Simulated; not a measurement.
## Polarisability and absorbance of two-dimensional TiS2 (model structure)

A sheet has no bulk dielectric constant, so the results for TiS2 (model structure) are given per area. The cell was made here by substitution or stacking, whether or not such a phase is known.

Main program and level: unnamed code; DFT, PBE, plane-wave PAW, default files, scalar-relativistic, independent-particle optical response without local fields.

## Step 1: Starting point

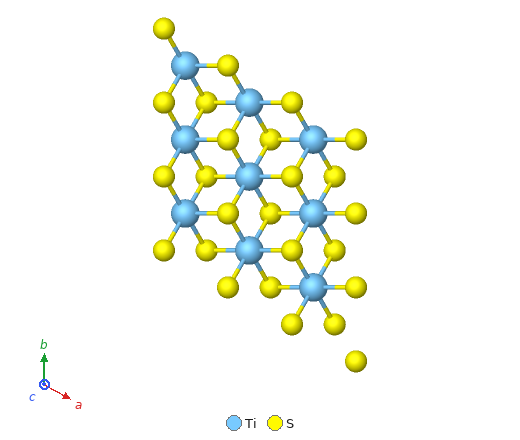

Start, viewed from above; titanium blue, sulfur yellow. 3×3×1 cells are drawn. Bonds to atoms that aren't drawn are left out. Some periodic images of atoms are drawn too.

The cell holds 3 atoms: 1 Ti and 2 S. Its edges and angles: a = 3.297 Å, b = 3.297 Å, c = 29.515 Å, α = 90.0°, β = 90.0°, γ = 120.0°. All Se replaced by S in a single layer of TiSe2. Vacuum lies along c. The height across the vacuum is the one that the program set for its solve, not the one typed.

## Step 2: Relaxation

The structure was built or cut out here, so it is relaxed before any spectrum is computed.

This step: DFT, PBE, plane-wave PAW, default files, scalar-relativistic, relaxation.

input.yaml reads:

```yaml
crystal:
  lattice:
    - [3.29732, 0.0, 0.0]
    - [-1.64866, 2.85556289, 0.0]
    - [0.0, 0.0, 19.0644416]
  atoms:
    - { symbol: Ti, position: [0.33333333, 0.66666667, 0.5] }
    - { symbol: S, position: [0.0, 0.0, 0.57494559] }
    - { symbol: S, position: [0.66666667, 0.33333333, 0.42505441] }
  periodic: [true, true, false]
kpoints:
  mp_grid: { grid: [9, 9, 1] }
scf:
  occupations: { method: fermi_dirac, width: 0.05 }
hamiltonian:
  xc: pbe
  pseudopotentials: { kind: paw }
output:
  forces: true
  stress: true
relax:
  f_tol: 0.02
  max_steps: 50
  cell: {}
```

Run with:

```
$ dft run input.yaml --threads 4 --pin off --max-ram 8192MiB --backend cpu --events-out ev --progress --plain --runs-dir out
```

Numbers of over 12 decimals in the logs are rounded to 6 here.

Log:

```text
Warning: crystal.periodic: the lattice vector that does not repeat stood 0.000° off the slab's normal, 19.064 Å along it as the deck builds it. The run solves the slab on a vector along the normal, 29.515 Å long, with every atom where it was (on the deck's vector they left 16.21 Å outside them, and the widest stretch free of ions among them is 1.43 Å). A fractional position that the run reports is one of the run's ce [...]
crystal.periodic: the lattice vector that does not repeat stood 0.000° off the slab's normal, 19.064 Å along it as the deck builds it. The run solves the slab on a vector along the normal, 29.515 Å long, with every atom where it was (on the deck's vector they left 16.21 Å outside them, and the widest stretch free of ions among them is 1.43 Å). A fractional position that the run reports is one of the run's cell, which [...]
Engine: dft, aarch64-unknown-linux-gnu
Pseudopotentials: kind: paw
Pseudopotential: Ti, paw, valence charge 12, recommended cutoff 420 eV (normal), Ti.paw
Pseudopotential: S, paw, valence charge 6, recommended cutoff 420 eV (normal), S.paw
Functional definition: PBE
  parameter kappa = 0.804
  parameter beta = 0.066725
  exchange = pbe_x(kappa = kappa, mu = beta*pi^2/3)
  correlation = pbe_c(beta = beta)
Crystal: 3 atoms, lattice volume = 277.906 Å³
Basis set: ecut = 420 eV, 5535 PW (Γ), exchange–correlation on 48×48×400 points (8 copies of the dense FFT grid, shifted against one another)
Bands: 16, of which v1, the nominal top of the filled ones, is band 12 counted from 1 (11 counted from 0)
Symmetry: 12 space group operations
Space group: P-3m1 (ITA 164), of the structure as read, at distance tolerance 6.5e-5 Å
k-points: 12 of 81
Non-local potential: Ti, projectors of the file, l = 0: 3, l = 1: 2, l = 2: 3, l = 3: 1
Non-local potential: S, projectors of the file, l = 0: 2, l = 1: 2, l = 2: 2
PAW form: soft (Blöchl's): semilocal exchange-correlation on the pseudo side does not see the compensation charge
PAW one-centre angular grid: Ti, 590 points (default); XC on 64 Gauss nodes
PAW one-centre angular grid: S, 110 points (default); XC on 64 Gauss nodes
Initial density: superposition of atomic densities (neutral atoms: chi_scale 0, normalization atom), corrected by the library's trained network
Initial wavefunctions: pseudopotential atomic-orbital guess
Functional: x = pbe(κ = 0.804, μ = 0.219515), c = pbe(β = 0.066725)
SCF iter   1: F=—  HF=-4307.602861 eV  |F-HF|=—  |Δ(HF+E_count)|=         —  Δρ=1.06e-3  dr2=5.78e-3  ethr=1.77e-3  ⟨swp⟩=12.2  Hψ=1655  notcnv=0
preconditioner: auto → LDOS  [insulator: Δε(μ)=0.435 eV  Ē_g=7.282 eV  σ=0.050 eV  W_gap=0.68  n_scr=16 (ndim 8)  ℏωp=8.9 eV  f_vac=0.771  D(μ)=0.69/eV (n_scr^D=6)  ε∞_Penn≈2.5  β→1.0]
SCF iter   2: F=—  HF=-4307.604302 eV  |F-HF|=—  |Δ(HF+E_count)|=   1.44e-3  Δρ=9.53e-4  dr2=8.62e-3  ethr=2.41e-5  ⟨swp⟩=3.1  Hψ=569  notcnv=0
SCF iter   3: F=—  HF=-4307.603291 eV  |F-HF|=—  |Δ(HF+E_count)|=   1.01e-3  Δρ=3.58e-4  dr2=9.40e-4  ethr=2.41e-5  ⟨swp⟩=2.2  Hψ=314  notcnv=0
SCF iter   4: F=—  HF=-4307.603153 eV  |F-HF|=—  |Δ(HF+E_count)|=   1.39e-4  Δρ=5.62e-5  dr2=2.15e-5  ethr=3.92e-6  ⟨swp⟩=3.2  Hψ=328  notcnv=0
SCF iter   5: F=—  HF=-4307.603038 eV  |F-HF|=—  |Δ(HF+E_count)|=   1.14e-4  Δρ=1.61e-5  dr2=1.00e-6  ethr=8.95e-8  ⟨swp⟩=3.2  Hψ=390  notcnv=0
SCF iter   6: F=-4307.603039 eV  HF=-4307.603039 eV  |F-HF|=1.32e-7  |Δ(HF+E_count)|=   5.27e-7  Δρ=4.92e-6  dr2=8.06e-8  ethr=4.17e-10  ⟨swp⟩=5.2  Hψ=1134  notcnv=0
SCF 1 converged in 6 iterations: F = -4307.603039 eV  dr2 = 8.06e-8
  greatest PAW one-centre occupation: 0.999 electrons in one spin orbital (limit 2), on the Ti atom at site 0 (counted from 0), in its partial waves of l = 0
relax step   1: F+E_penalty+E_count = -4307.60303914 eV  Δ(F+E_penalty+E_count) = +0.000e0 eV  max|allowed force component| = 5.516e-1 eV/Å  Δτ_max = 0.0000 Å  P = +4.757 N/m  Ω = 277.906 Å³  fix = [c, alpha, beta]  reactions: c +0.000 N/m  (6 SCF iters, dr2 threshold 1.00e-7 eV, accepted)
Crystal: 3 atoms, lattice volume = 291.962 Å³
Basis set: ecut = 420 eV, 5763 PW (Γ), exchange–correlation on 48×48×400 points (8 copies of the dense FFT grid, shifted against one another)
Initial density: handed on by an earlier stage of this run
Initial wavefunctions: those handed on with the density
iter 1 solved again at ethr=3.32e-4 eV; its pass at ethr=3.10e-3 eV (dr2=7.97e-2 eV) is discarded
SCF iter   1: F=—  HF=-4307.696186 eV  |F-HF|=—  |Δ(HF+E_count)|=         —  Δρ=2.90e-3  dr2=8.14e-2  ethr=3.32e-4  ⟨swp⟩=1.9  Hψ=1833  notcnv=0
preconditioner: auto → LDOS  [insulator: Δε(μ)=0.558 eV  Ē_g=7.063 eV  σ=0.050 eV  W_gap=0.58  n_scr=16 (ndim 8)  ℏωp=8.7 eV  f_vac=0.773  D(μ)=0.71/eV (n_scr^D=6)  ε∞_Penn≈2.5  β→1.0]
SCF iter   2: F=—  HF=-4307.718641 eV  |F-HF|=—  |Δ(HF+E_count)|=   2.25e-2  Δρ=5.18e-3  dr2=2.52e-1  ethr=3.32e-4  ⟨swp⟩=3.4  Hψ=391  notcnv=0  recentre
SCF iter   3: F=—  HF=-4307.685400 eV  |F-HF|=—  |Δ(HF+E_count)|=   3.32e-2  Δρ=6.41e-4  dr2=3.28e-3  ethr=3.32e-4  ⟨swp⟩=3.3  Hψ=402  notcnv=0
SCF iter   4: F=—  HF=-4307.685051 eV  |F-HF|=—  |Δ(HF+E_count)|=   3.49e-4  Δρ=1.06e-4  dr2=2.49e-5  ethr=1.36e-5  ⟨swp⟩=2.7  Hψ=343  notcnv=0
SCF iter   5: F=—  HF=-4307.684929 eV  |F-HF|=—  |Δ(HF+E_count)|=   1.22e-4  Δρ=3.89e-5  dr2=2.43e-6  ethr=1.04e-7  ⟨swp⟩=3.5  Hψ=454  notcnv=0
SCF iter   6: F=—  HF=-4307.684931 eV  |F-HF|=—  |Δ(HF+E_count)|=   2.26e-6  Δρ=3.65e-5  dr2=3.57e-6  ethr=1.25e-9  ⟨swp⟩=7.8  Hψ=1035  notcnv=0
SCF iter   7: F=-4307.684931 eV  HF=-4307.684931 eV  |F-HF|=4.61e-8  |Δ(HF+E_count)|=   7.31e-7  Δρ=4.89e-6  dr2=5.79e-8  ethr=1.25e-9  ⟨swp⟩=4.4  Hψ=926  notcnv=0
SCF 2 converged in 7 iterations: F = -4307.684931 eV  dr2 = 5.79e-8
relax step   2: F+E_penalty+E_count = -4307.68493050 eV  Δ(F+E_penalty+E_count) = -8.189e-2 eV  max|allowed force component| = 1.450e-1 eV/Å  Δτ_max = 0.0047 Å  P = +1.154 N/m  Ω = 291.962 Å³  energy of the carried Pulay correction = -1.716e-4 eV  fix = [c, alpha, beta]  reactions: c +0.000 N/m  (7 SCF iters, dr2 threshold 3.00e-7 eV, accepted)
Crystal: 3 atoms, lattice volume = 296.447 Å³
Basis set: ecut = 420 eV, 5835 PW (Γ), exchange–correlation on 48×48×400 points (8 copies of the dense FFT grid, shifted against one another)
iter 1 solved again at ethr=3.99e-5 eV; its pass at ethr=3.10e-3 eV (dr2=9.58e-3 eV) is discarded
SCF iter   1: F=—  HF=-4307.692290 eV  |F-HF|=—  |Δ(HF+E_count)|=         —  Δρ=9.69e-4  dr2=8.89e-3  ethr=3.99e-5  ⟨swp⟩=2.2  Hψ=1785  notcnv=0
preconditioner: auto → LDOS  [insulator: Δε(μ)=0.557 eV  Ē_g=6.931 eV  σ=0.050 eV  W_gap=0.52  n_scr=16 (ndim 8)  ℏωp=8.6 eV  f_vac=0.772  D(μ)=0.69/eV (n_scr^D=6)  ε∞_Penn≈2.5  β→1.0]
SCF iter   2: F=—  HF=-4307.695138 eV  |F-HF|=—  |Δ(HF+E_count)|=   2.85e-3  Δρ=1.88e-3  dr2=3.18e-2  ethr=3.70e-5  ⟨swp⟩=2.2  Hψ=329  notcnv=0  recentre
SCF iter   3: F=—  HF=-4307.691199 eV  |F-HF|=—  |Δ(HF+E_count)|=   3.94e-3  Δρ=2.17e-4  dr2=3.71e-4  ethr=3.70e-5  ⟨swp⟩=3.0  Hψ=358  notcnv=0
SCF iter   4: F=—  HF=-4307.691148 eV  |F-HF|=—  |Δ(HF+E_count)|=   5.17e-5  Δρ=3.09e-5  dr2=1.90e-6  ethr=1.55e-6  ⟨swp⟩=2.8  Hψ=342  notcnv=0
SCF iter   5: F=—  HF=-4307.691031 eV  |F-HF|=—  |Δ(HF+E_count)|=   1.17e-4  Δρ=1.14e-5  dr2=1.71e-7  ethr=1.25e-9  ⟨swp⟩=8.2  Hψ=1050  notcnv=0
SCF iter   6: F=-4307.691031 eV  HF=-4307.691031 eV  |F-HF|=2.60e-7  |Δ(HF+E_count)|=   3.12e-7  Δρ=1.06e-5  dr2=2.71e-7  ethr=7.13e-10  ⟨swp⟩=4.0  Hψ=891  notcnv=0
SCF 3 converged in 6 iterations: F = -4307.691031 eV  dr2 = 2.71e-7
relax step   3: F+E_penalty+E_count = -4307.69103092 eV  Δ(F+E_penalty+E_count) = -6.100e-3 eV  max|allowed force component| = 2.498e-3 eV/Å  Δτ_max = 0.0005 Å  P = +0.139 N/m  Ω = 296.447 Å³  energy of the carried Pulay correction = -2.246e-4 eV  fix = [c, alpha, beta]  reactions: c +0.000 N/m  (6 SCF iters, dr2 threshold 3.00e-7 eV, accepted)
[...]
relax step   4: F+E_penalty+E_count = -4307.69112534 eV  Δ(F+E_penalty+E_count) = -9.442e-5 eV  max|allowed force component| = 2.011e-2 eV/Å  Δτ_max = 0.0055 Å  P = +0.003 N/m  Ω = 297.825 Å³  energy of the carried Pulay correction = -2.407e-4 eV  fix = [c, alpha, beta]  reactions: c +0.000 N/m  (6 SCF iters, dr2 threshold 2.92e-8 eV, accepted)
[...]
relax step   5: F+E_penalty+E_count = -4307.69117956 eV  Δ(F+E_penalty+E_count) = -5.422e-5 eV  max|allowed force component| = 2.830e-4 eV/Å  Δτ_max = 0.0025 Å  P = -0.002 N/m  Ω = 297.513 Å³  energy of the carried Pulay correction = -2.371e-4 eV  fix = [c, alpha, beta]  reactions: c +0.000 N/m  (5 SCF iters, dr2 threshold 2.53e-8 eV, accepted)
Initial wavefunctions: pseudopotential atomic-orbital guess (no wavefunctions were taken with the density)
iter 1 solved again at ethr=3.34e-7 eV; its pass at ethr=3.10e-3 eV (dr2=8.01e-5 eV) is discarded
SCF iter   1: F=—  HF=-4307.690624 eV  |F-HF|=—  |Δ(HF+E_count)|=         —  Δρ=9.41e-5  dr2=6.43e-7  ethr=3.34e-7  ⟨swp⟩=4.9  Hψ=2385  notcnv=0
preconditioner: auto → LDOS  [insulator: Δε(μ)=0.564 eV  Ē_g=6.895 eV  σ=0.050 eV  W_gap=0.53  n_scr=16 (ndim 8)  ℏωp=8.6 eV  f_vac=0.772  D(μ)=0.69/eV (n_scr^D=6)  ε∞_Penn≈2.6  β→1.0]
SCF iter   2: F=—  HF=-4307.691496 eV  |F-HF|=—  |Δ(HF+E_count)|=   8.72e-4  Δρ=7.62e-6  dr2=3.89e-7  ethr=2.68e-9  ⟨swp⟩=4.2  Hψ=490  notcnv=0
SCF iter   3: F=—  HF=-4307.691496 eV  |F-HF|=—  |Δ(HF+E_count)|=   5.17e-9  Δρ=1.10e-5  dr2=8.40e-7  ethr=1.62e-9  ⟨swp⟩=2.5  Hψ=326  notcnv=0
SCF iter   4: F=—  HF=-4307.691496 eV  |F-HF|=—  |Δ(HF+E_count)|=   1.19e-7  Δρ=4.44e-7  dr2=3.65e-10  ethr=1.62e-9  ⟨swp⟩=2.4  Hψ=265  notcnv=0
SCF iter   5: F=—  HF=-4307.691496 eV  |F-HF|=—  |Δ(HF+E_count)|=   8.70e-8  Δρ=3.96e-7  dr2=4.79e-10  ethr=1.52e-12  ⟨swp⟩=4.2  Hψ=536  notcnv=0
SCF iter   6: F=—  HF=-4307.691496 eV  |F-HF|=—  |Δ(HF+E_count)|=   3.15e-9  Δρ=8.05e-8  dr2=2.76e-11  ethr=1.52e-12  ⟨swp⟩=3.0  Hψ=389  notcnv=0
SCF iter   7: F=-4307.691496 eV  HF=-4307.691496 eV  |F-HF|=2.19e-9  |Δ(HF+E_count)|=   1.20e-9  Δρ=2.21e-8  dr2=3.21e-12  ethr=1.00e-12  ⟨swp⟩=9.2  Hψ=1153  notcnv=0
SCF 6 converged in 7 iterations: F = -4307.691496 eV  dr2 = 3.21e-12
relax step   6: F+E_penalty+E_count = -4307.69149568 eV  Δ(F+E_penalty+E_count) = -3.161e-4 eV  max|allowed force component| = 1.908e-4 eV/Å  Δτ_max = 0.0000 Å  P = +0.005 N/m  Ω = 297.513 Å³  fix = [c, alpha, beta]  reactions: c +0.000 N/m  stress off target by 5.42e-3 N/m on what of the cell is left free  SCF on the basis re-selected at this cell (its energy is not comparable with the rows above)  (7 SCF iters)
basis re-selected at this cell: Δ(F+E_penalty+E_count) = -3.161e-4 eV, ΔP = +0.008 N/m vs the last step (what re-selecting the basis moved, of the pressure what is left beyond the Pulay correction that the steps carried, after the strain that the cell walked since its last selection, with what the two solves' SCF thresholds leave and, on support functions, any second-order correction that the steps lacked; it is no m [...]
SCF converged after 7 iterations
Free energy (F): -4307.691496 eV
Harris-Foulkes:  -4307.691496 eV  (|F-HF|=2.19e-9)
Internal energy: -4307.685927 eV  (E = F + TS)
E sigma→0 (E₀):  -4307.688712 eV
Entropy (-TS):   -0.005568 eV (-1.856 meV/atom)
Fermi energy:    -5.784288 eV
--- Per-component energies (eV) ---
  E_band       = -540.902123
  E_kinetic    = 484.628296
  E_local      = -32652.663621  (includes V_loc(G=0)·N_el)
  E_nonlocal   = 62.605514
  E_hartree    = 16020.121355
  E_xc         = -292.130478
  E_vxc        = -297.327992  (∫ρ·V_xc dr)
  E_paw        = -2246.718641  (= ΣΔE_a)
  E_vpaw       = -178.387002  (= ΣTr[D̂ρ^β])
  E_aug_tail   = 0.000135  (compensation charges beyond the density's cutoff)
  E_ewald      = 14316.471513
  E_smearing   = -0.005568  (= −TS)
  E_closure    = 0.000000  (closes the sum)
  Σ components = -4307.691496   (vs F -4307.691496, Δ=0.00e0)
--- Forces (eV/Å), atoms counted from 1 ---
  atom   1  Ti    -0.00000000     0.00000000     0.00000000
  atom   2  S      0.00000000     0.00000000     0.00019077
  atom   3  S      0.00000000    -0.00000000    -0.00019077
  max |Σ_I F_I| component: 1.85e-17 eV/Å
--- 2D stress c σ (N/m, compression-positive) ---
        0.005420       0.000000       0.000000
       -0.000000       0.005420       0.000000
        0.000000       0.000000       0.000000
  P = ½ c Tr σ = 0.0054 N/m
--- Relaxed structure (5 steps of the walk, 5 accepted, 1 SCFs on fresh bases) ---
  F+E_penalty+E_count = -4307.69149568 eV   max|allowed force component| = 1.908e-4 eV/Å   (the final SCF, on the basis selected at the relaxed cell)
  cell:  # Å, volume = 297.5133 Å³
    - [3.411655, 0.0, 0]
    - [-1.705828, 2.954580, 0]
    - [0, 0, 29.515183]
  atoms:
    - { symbol: Ti, position: [0.333333, 0.666667, 0.322960] }
    - { symbol: S, position: [0, 0, 0.371125] }
    - { symbol: S, position: [0.666667, 0.333333, 0.274795] }
```

Elapsed: 6.1 s, on 4 threads of Arm Neoverse V1, shared host; peak memory 0.56 GiB; 22 s of CPU time.

With the open boundary the program solves in a cell lengthened to 29.5 Å along the normal; volumes below are of that cell.

The steps of the relaxation:

| step | energy less that of the first step (eV) | largest force component (eV/Å) | volume (Å³) |
| --- | --- | --- | --- |
| 1 | 0.0000 | 0.5516 | 277.91 |
| 2 | -0.0819 | 0.1450 | 291.96 |
| 3 | -0.0880 | 0.0025 | 296.45 |
| 4 | -0.0881 | 0.0201 | 297.83 |
| 5 | -0.0881 | 0.0003 | 297.51 |
| 6* | -0.0885 | 0.0002 | 297.51 |

Relaxation steps marked * repeat the geometry before them on a plane-wave basis chosen anew for their cell, so energy and pressure can jump there.

The run keeps the 12 symmetry operations that it works with, so distortions that break them were not tested.

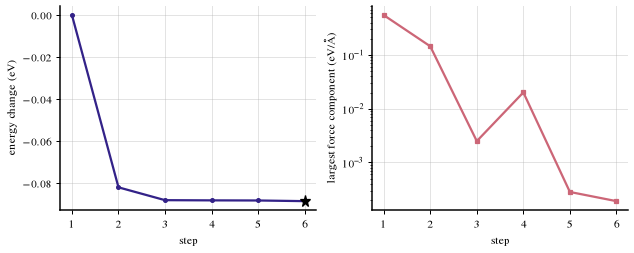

Energy and largest force along the relaxation. Stars mark steps on a basis chosen anew.

| cell as run | before | after | change |
| --- | --- | --- | --- |
| a (Å) | 3.297 | 3.412 | +3.5 % |
| b (Å) | 3.297 | 3.412 | +3.5 % |

Final coordinates:

```xyz
3
Lattice="3.4117 0.0000 0.0000 -1.7058 2.9546 0.0000 0.0000 0.0000 29.5152" Properties=species:S:1:pos:R:3
Ti    0.0000    1.9697    9.5322
S     0.0000    0.0000   10.9538
S     1.7058    0.9849    8.1106
```

The relaxation ends with a largest force component of 1.9e-4 eV/Å.

## Step 3: Ground state and bands

The self-consistent density comes first; it also tells whether there is a gap, which decides the occupations and the need for a Drude term.

This step: DFT, PBE, plane-wave PAW, default files, scalar-relativistic, ground state.

The cell differs from the one that the last finished run ended in (c 29.515 → 17.840 Å).

input.yaml reads:

```yaml
crystal:
  lattice:
    - [3.4116553652, 0.0, 0.0]
    - [-1.7058276826, 2.9545802152, 0.0]
    - [0.0, 0.0, 17.84]
  atoms:
    - { symbol: Ti, position: [0.3333333333, 0.6666666667, 0.5] }
    - { symbol: S, position: [0.0, 0.0, 0.5796865468] }
    - { symbol: S, position: [0.6666666667, 0.3333333333, 0.4203134532] }
kpoints:
  mp_grid: { grid: [9, 9, 1] }
  band_path:
    path:
      - [0.0, 0.0, 0.0]
      - [0.5, 0.0, 0.0]
      - [0.33333333, 0.33333333, 0.0]
      - [0.0, 0.0, 0.0]
    npoints: 20
scf:
  occupations: { method: fermi_dirac, width: 0.05 }
  n_extra_bands: 7
hamiltonian:
  xc: pbe
  pseudopotentials: { kind: paw }
output:
  forces: true
  stress: true
  populations: true
  write_bands: true
```

Log:

```text
[...]
Crystal: 3 atoms, lattice volume = 179.827 Å³
Basis set: ecut = 420 eV, 3527 PW (Γ), exchange–correlation on 48×48×240 points (8 copies of the dense FFT grid, shifted against one another)
Bands: 19, of which v1, the nominal top of the filled ones, is band 12 counted from 1 (11 counted from 0)
Symmetry: 12 space group operations
[...]
k-points: 12 of 81
[...]
SCF iter   1: F=—  HF=-4307.690227 eV  |F-HF|=—  |Δ(HF+E_count)|=         —  Δρ=1.86e-3  dr2=1.43e-2  ethr=1.77e-3  ⟨swp⟩=8.6  Hψ=1507  notcnv=0  defer=1
[...]
SCF iter   6: F=-4307.691496 eV  HF=-4307.691495 eV  |F-HF|=1.05e-7  |Δ(HF+E_count)|=   3.93e-7  Δρ=4.54e-6  dr2=4.80e-8  ethr=4.17e-10  ⟨swp⟩=11.1  Hψ=1283  notcnv=0
SCF 1 converged in 6 iterations: F = -4307.691496 eV  dr2 = 4.80e-8
[...]
NSCF: frozen V_eff on 61 k-points
SCF converged after 6 iterations
Free energy (F): -4307.691496 eV
[...]
Internal energy: -4307.685928 eV  (E = F + TS)
E sigma→0 (E₀):  -4307.688712 eV
Entropy (-TS):   -0.005567 eV (-1.856 meV/atom)
Fermi energy:    -1.444285 eV
[...]
--- Forces (eV/Å), atoms counted from 1 ---
  atom   1  Ti     0.00000000     0.00000000     0.00000000
  atom   2  S     -0.00000000    -0.00000000     0.00022713
  atom   3  S     -0.00000000     0.00000000    -0.00022713
  max |Σ_I F_I| component: 1.85e-17 eV/Å
--- Stress (GPa, compression-positive) ---
        0.003352      -0.000000      -0.000000
        0.000000       0.003352      -0.000000
        0.000000      -0.000000       0.000674
  P = ⅓ Tr σ = 0.0025 GPa (0.025 kbar)
--- Band table (eV; the first three rows and the last of 12) ---
  k-point 0: bands = [... 8 lower, -4.2114, -2.8647, -1.4380, -1.4380, -1.0040, -1.0040, -0.3676, 2.1563, ... 3 higher]
  k-point 1: bands = [... 8 lower, -4.1626, -2.5567, -2.4872, -2.0016, -0.8333, -0.4704, -0.1150, 1.7021, ... 3 higher]
  k-point 2: bands = [... 8 lower, -4.0754, -3.9983, -2.5621, -2.4240, -1.0077, -0.0369, 0.2034, 1.3869, ... 3 higher]
  k-point 11: bands = [... 8 lower, -5.4720, -4.0906, -3.8472, -3.8472, -0.3252, 0.1527, 0.1527, 1.7558, ... 3 higher]
--- Löwdin populations: 3 sites ---
  site symbol       q [e]
     0     Ti     11.2082
     1      S      6.3176
     2      S      6.3176
  spilling = 0.006520 (of n_electrons = 24.000000)
```

The job ended after 1.7 s (4 threads; peak memory 0.46 GiB).

In the SCF lines HF is the Harris–Foulkes energy and dr2 the Hartree energy of the density residual, in eV; the loop may stop once dr2 is under the threshold and the program's other checks hold. Hψ counts applications of the Hamiltonian.

Read-outs, printed or worked out from the files:

| Item | Value |
| --- | --- |
| free energy | -4307.6915 eV |
| Fermi energy | -1.444 eV |
| electrons | 24 |
| symmetry operations | 12 |
| gap on the path | 0.05521 eV |
| least direct gap on the path | 0.4340 eV |

The gap, 0.06 eV, is so small that the occupations stay smeared, and the carriers that the smearing makes get a Drude term.

Electronic bands along the path, in eV, zero at the Fermi level; v1 is the highest filled band, c1 the lowest empty one:

| point | v4 | v3 | v2 | v1 | c1 | c2 | c3 | c4 |
| --- | --- | --- | --- | --- | --- | --- | --- | --- |
| Γ | -2.77 | -1.42 | 0.01 | 0.01 | 0.44 | 0.44 | 1.08 | 3.60 |
| M | -2.84 | -2.73 | -1.93 | -1.40 | 0.06 | 1.47 | 1.86 | 3.58 |
| K | -4.03 | -2.65 | -2.40 | -2.40 | 1.12 | 1.60 | 1.60 | 3.20 |
| Γ | -2.77 | -1.42 | 0.01 | 0.01 | 0.44 | 0.44 | 1.08 | 3.60 |

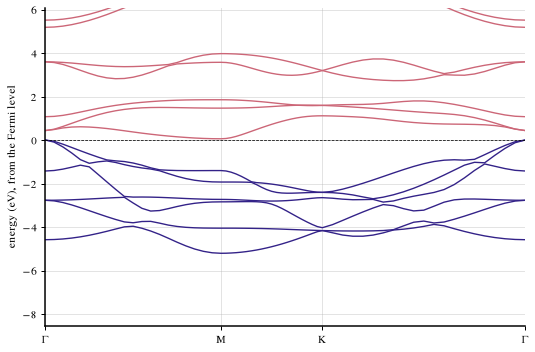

Electronic bands along the path; lines of filled and empty bands in two colours.

(Continued in part 2 of 2.)

[Logs are printed without paths, hosts, clocks, repeated set-up lines and the standing remarks that a program may print on its own settings, such as how far it seeks lower states.]

[Hosts, paths, dates, database ids (printed as entryN), source tags and the programs' standing remarks are cut or masked in the printed files.]
